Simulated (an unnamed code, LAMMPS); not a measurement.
# Site preference of N in place of O in glassy 96B2O3-4CaO (mol %) (117 atoms): runs compared

Aim: make N in place of O at several sites of glassy 96B2O3-4CaO (mol %) (117 atoms), relax each, and compare their energies.

Computed with the unnamed code: Kohn-Sham DFT, PBEsol, PAW (set soft_2), plane waves.

### Step 1. The cell as built

The cell holds 117 atoms: 46 B, 1 Ca and 70 O. Cell: a = 10.947 Å, b = 10.947 Å, c = 10.947 Å, α = 90.0°, β = 90.0°, γ = 90.0°. 117 atoms (46 B, 1 Ca, 70 O) placed at random at 1.97 g/cm³, melted at 3000 K for 20 ps at fixed volume with the Buckingham and Coulomb pair potential of Guillot and Sator (Geochim. Cosmochim. Acta 71, 1249 (2007)) with the boron terms of Wang et al. (J. Non-Cryst. Solids 498, 294 (2018)). Quenched from 3000 K to 300 K at 10 K/ps and fixed volume, held 10 ps at zero pressure, then minimised at fixed cell.

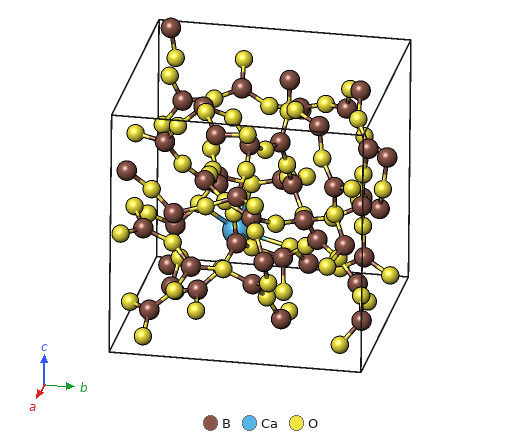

The cell as built. Bonds to atoms that aren't drawn are left out. Some periodic images of atoms are drawn too.

What the set-up can't give: The quench rate of 10 K/ps is many orders above laboratory rates, so the cell is likely richer in defects and strain than a real sample. The starting topology of bonds comes from the classical model, and needn't be the one that DFT or experiment would give. Sampling is at Γ alone, for a cell whose shortest periodic width is 11 Å.

### Step 2. The reference run

The reference is a single point at the end of the relaxation.

Every defect cell starts from the geometry of this run and is relaxed in the fixed cell.

Its input, with most atom lines left out:

```yaml
crystal:
  lattice:
    - [10.94725, 0.0, 0.0]
    - [0.0, 10.94725, 0.0]
    - [0.0, 0.0, 10.94725]
  atoms:
    - { symbol: B, position: [0.25514, 0.14473, 0.83308] }
    - { symbol: B, position: [0.96848, 0.0675, 0.77573] }
    - { symbol: B, position: [0.39471, 0.31145, 0.45301] }
    - { symbol: B, position: [0.02028, 0.03128, 0.9941] }
    - { symbol: B, position: [0.60846, 0.32892, 0.55798] }
    - { symbol: B, position: [0.39684, 0.36754, 0.22241] }
    - { symbol: B, position: [0.95298, 0.40564, 0.95981] }
    [... atom lines 8 to 117 left out ...]
kpoints:
  mp_grid: { grid: [1, 1, 1] }
hamiltonian:
  xc: pbesol
scf:
  occupations: { method: fixed }
output:
  forces: true
  stress: true
  populations: true
  dos:
    method: { smearing: { sigma: 0.1 } }
    de: 0.1
    projected: { site_lists: { B: [B], Ca: [Ca], O: [O] } }
  eigenvalues: true
  write_density: true
  write_potential: true
  volumetric_format: npy
  elf: true
```

- free energy per atom: -411.7347 eV/atom
- r.m.s. force component: 0.00778 eV/Å
- pressure: -1.906 GPa

Filled and empty levels are parted by 4.53 eV (at Γ alone); a semilocal functional tends to put such gaps too low. In a disordered cell it changes from sample to sample, and tail or defect levels can set it.

### Step 3. The runs

Each row is one run, on 4 threads of Arm Neoverse V2, shared host. The free energy is the program's total, comparable only between runs with the same functional, potentials and atoms.

```tsv
run	atoms	outcome	ionic steps, all passes	free energy (eV)	time	host memory (GiB)
Single point at the start	117	converged	-	-48162.942	11 s	1.6
Relaxation	117	converged	25	-48172.957	3.3 min	1.5
Single point at the relaxed geometry	117	converged	-	-48172.957	19 s	1.7
N on a site of O, site O60	117	converged	17	-47988.724	7.7 min	2.9
N on a site of O, site O111	117	converged	9	-47988.457	4.5 min	2.9
N on a site of O, site O91	117	converged	13	-47988.407	6.4 min	2.9
N on a site of O, site O77	117	converged	15	-47988.468	6.7 min	2.9
N on a site of O, site O62	117	converged	15	-47988.301	7.2 min	2.9
```

A closer look about site O60, the cheapest one, after relaxation: 12 atoms, nearest first, numbered in the order of the input, with positions taken from that point.

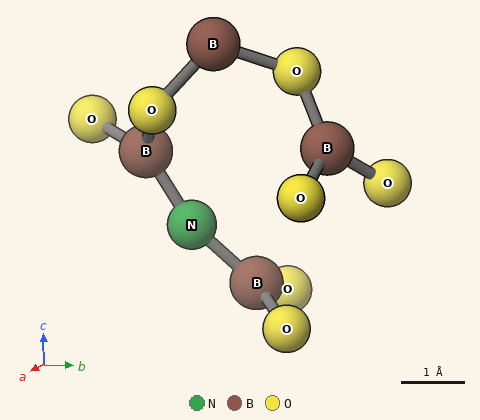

The atoms of the table, within 3.1 Å (arrows a, b, c point along x, y, z); some may hide others.

```tsv
atom	x	y	z	distance (Å)	bonds	moment (μB)
N60	-0.10	-0.19	-0.21	0.30	2	0.39
B44	0.10	-0.88	1.00	1.34	3	-0.01
B5	-0.50	0.75	-1.19	1.49	3	-0.01
O66	1.03	-0.41	1.89	2.19	2	0.07
O89	0.47	1.62	-1.69	2.39	2	0.01
O88	-0.58	-2.05	1.32	2.51	2	0.02
O77	-1.80	0.79	-1.57	2.52	2	0.03
B28	0.26	2.29	1.27	2.63	3	0.00
O56	1.51	2.30	0.71	2.84	2	0.00
O109	-0.04	1.68	2.43	2.96	2	0.00
O108	-0.75	2.93	0.53	3.07	2	0.00
B24	0.73	0.55	2.98	3.11	4	0.00
```

The column of bonds counts only the pairs O-B within 1.83 Å, O-Ca within 2.83 Å, B-N within 1.82 Å; other neighbours, such as metal atoms beside each other in a compound, aren't counted, and periodic images can show an atom twice.

### Step 4. The sites compared

All these cells hold the same atoms, so their energies can be compared with no chemical potential.

```tsv
site	neighbours	mean distance (Å)	atoms within 6 Å	energy over the best site (eV)	before relaxation (eV)	gain on relaxing (eV)	moment (μB)
O60	B2	1.37	82	0.00	0.00	0.43	1.0
O77	B2	1.36	84	0.26	0.09	0.26	1.0
O111	CaB2	1.85	84	0.27	0.06	0.22	1.0
O91	B2	1.37	77	0.32	0.28	0.39	1.0
O62	B2	1.39	79	0.42	0.27	0.27	1.0
```

Neighbours are those of the relaxed host within 1.83 Å (O-B), 2.83 Å (O-Ca); other pairs aren't counted.

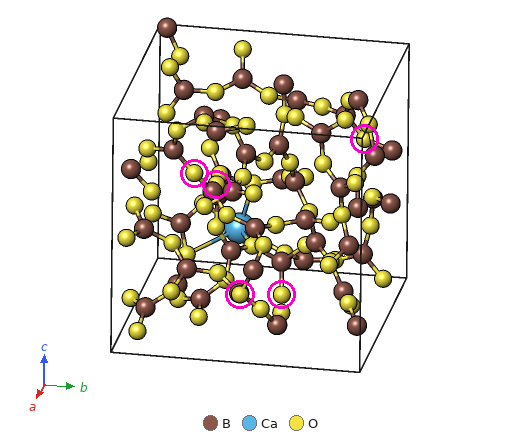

The relaxed cell with the tried sites ringed. Bonds to atoms that aren't drawn are left out.

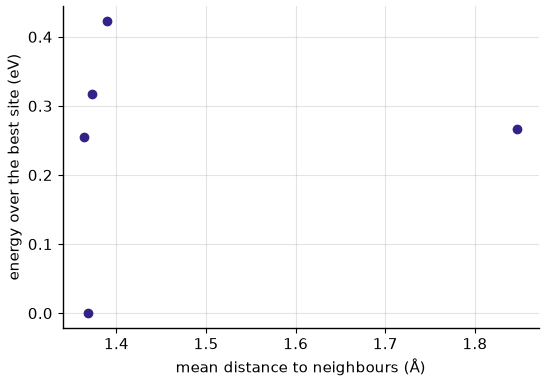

Site energy against the site's surroundings.

### Step 5. What came out

The cheapest site is O60 (2 neighbours, B2); the dearest, O62 (2 neighbours, B2), costs 0.42 eV more. By coordination the energies over the best site are 0.00 to 0.42 eV with 2 neighbours and 0.27 eV with 3 neighbours. Relaxation gains 0.22 to 0.43 eV and leaves the best site the same.

**Limits.** Defects are neutral and interact with their images. The reference ran with fixed occupations, but 5 of the 5 defect cells with fermi-dirac smearing of 0.025 eV, spin polarised. In a disordered cell the relaxation can also rearrange atoms far from the site. In the spin-polarised runs the search for a state of lower energy was switched off. Only 5 of the 70 O sites were tried; unless symmetry makes the others alike to these, a cheaper one may exist. A local or semilocal functional tends to spread out the unpaired spin of such defects. The pressure of -1.9 GPa means that a free cell would contract at this level.

The DFT runs together took 36 min of wall time.

[Logs are printed without paths, hosts, clocks, repeated set-up lines and the standing remarks that a program may print on its own settings, such as how far it seeks lower states.]

[Hosts, paths, dates, database ids (printed as entryN), source tags and the programs' standing remarks are cut or masked in the printed files.]
